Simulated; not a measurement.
# Phonon branches of KF

KF in the cubic space group Fm3̄m, a = 5.159 Å. Frequencies computed with LDA in Quantum ESPRESSO and phonopy from the forces in 3 × 3 × 3 supercells with displaced atoms (a plane-wave cutoff of 612 eV and 6 × 6 × 6 k-points for the unit cell), at the computed lattice constants. The density of states is smoothed a little.

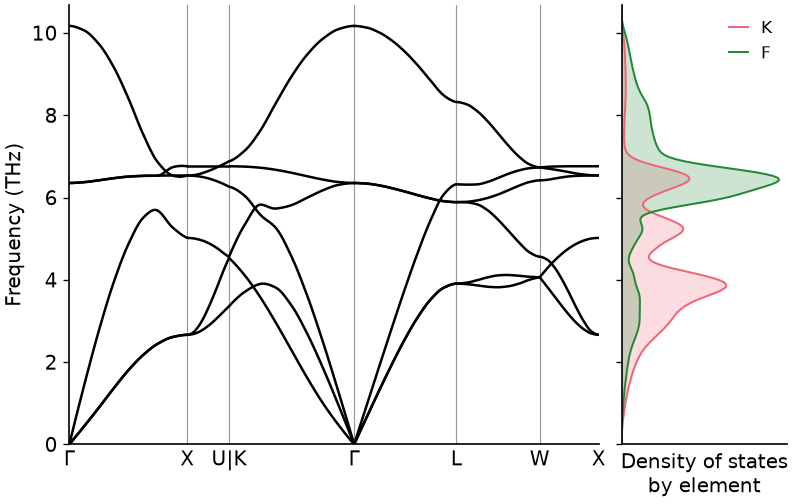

The primitive cell holds two atoms, which makes six branches: three acoustic ones and three optical ones. The highest frequency on these lines is 10.17 THz, at Γ. In the lowest 30 % of the frequency range K has 71 % of the density of states, in the highest quarter F has 83 %. Half of the modes lie below 5.76 THz, and the density of states is highest near 6.42 THz. With these modes the heat capacity at 300 K is 94 % of the Dulong–Petit value. The zero-point energy comes to 33.2 meV per atom. The LO–TO splitting is included. It puts the highest mode at Γ, approached from X, at 10.17 THz; without it all modes there would lie at 6.35 THz or below.

Wall times in the study that this comes from, which may hold more runs than are used here (LDA, KF, cutoff 45 Ry), on shared hosts:

| program | run | atoms | k-mesh | supercell | hardware | runs | wall time |
| --- | --- | --- | --- | --- | --- | --- | --- |
| Quantum ESPRESSO's pw.x | SCF | 2 | 6×6×6 | – | 8 MPI ranks of Intel Xeon at 2.70GHz | 1 | 3.5 s |
| Quantum ESPRESSO's pw.x | cell relaxation | 2 | 8×8×8 | – | 8 MPI ranks of Intel Xeon at 2.70GHz | 1 | 15 s |
| Quantum ESPRESSO's pw.x | SCF | 2 | 8×8×8 | – | 8 MPI ranks of Intel Xeon at 2.70GHz | 1 | 4.1 s |
| Quantum ESPRESSO's ph.x | phonons by linear response | 2 | 8×8×8 | – | 8 MPI ranks of Intel Xeon at 2.70GHz | 1 | 29 s |
| Quantum ESPRESSO's pw.x | SCF | 54 in the unit cell | 2×2×2 | 3×3×3 | 4 MPI ranks of Intel Xeon at 2.70GHz | 2 | 23 to 24 min each |

Each time is that of one step. Some steps read the files of earlier runs, which need not all be listed here.

[This study's Quantum ESPRESSO runs used version 7.5.]
